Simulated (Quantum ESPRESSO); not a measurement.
# Counting the atoms in a cell of SrVO₃

SrVO₃, cubic, space group Pm3̄m (No. 221); a = 3.796 Å. The picture shows the structure after relaxing cell and atoms with LDA+U in Quantum ESPRESSO.

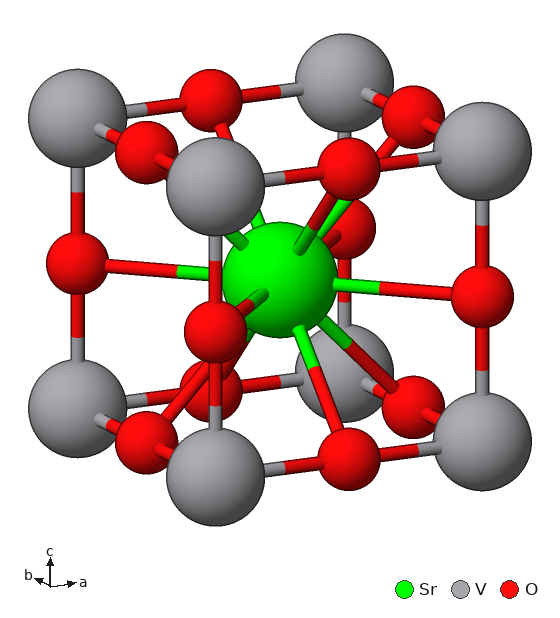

The picture shows more atoms than one cell owns: a corner is shared by eight cells, an edge by four and a face by two. That gives:

| element | place | drawn | share of each | atoms |
| --- | --- | --- | --- | --- |
| Sr | inside | 1 | 1 | 1 |
| V | at a corner | 8 | 1/8 | 1 |
| O | on an edge | 12 | 1/4 | 3 |

So the cell holds 1 Sr, 1 V and 3 O, which is one formula unit of SrVO₃.

Its volume is 54.71 Å³ and the atoms in it weigh 186.56 u, so the density is 186.56 × 1.6605 / 54.71 = 5.66 g/cm³.

Run time: 25 s on 8 MPI ranks of Arm Neoverse V2, shared host (Quantum ESPRESSO's pw.x, cell relaxation, LDA+U, spin-polarised, SrVO3, 5 atoms, k-mesh 6×6×6, cutoff 612.3 eV).

[This study's Quantum ESPRESSO runs used version 7.5.]
